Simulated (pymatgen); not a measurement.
# X-ray and neutron powder patterns of VSi₂

VSi₂ in the hexagonal space group P6₂22, a = 4.535 Å and c = 6.319 Å (computed by DFT). The two patterns below are simulations from the same structure, for Co Kα₁ radiation (1.7890 Å) and neutrons of 1.622 Å (without magnetic scattering). The axis Q = 4π sin θ/λ doesn’t depend on the wavelength, so lines of the same planes stand at the same place.

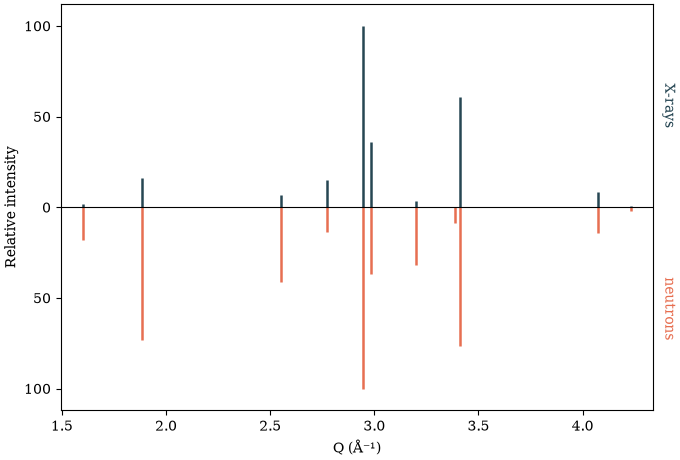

(111), at d = 2.134 Å, is the strongest line with both in the range shown. (101) goes from 16 % with X-rays to 73 % with neutrons. X-rays scatter from electrons, so V with 23 of them outweighs Si with 14, and the atoms' scattering falls off towards high Q. Neutrons scatter from nuclei, without such a fall-off, and with scattering lengths that have nothing to do with the number of electrons: −0.4 fm for V and 4.1 fm for Si. The negative sign of V means a phase opposite to that of the other nuclei. Both patterns are scaled to their strongest line in the range shown; lines under about 0.5 % are missing. The structure is taken as given: this run doesn't tell whether it is the form that the compound takes at room conditions.

Run times and hardware (pymatgen, VSi2), all on 1 thread of Arm Neoverse V1, shared host:

| run | wall time |
| --- | --- |
| X-ray powder pattern | 1.5 s |
| neutron powder pattern | 1.5 s |
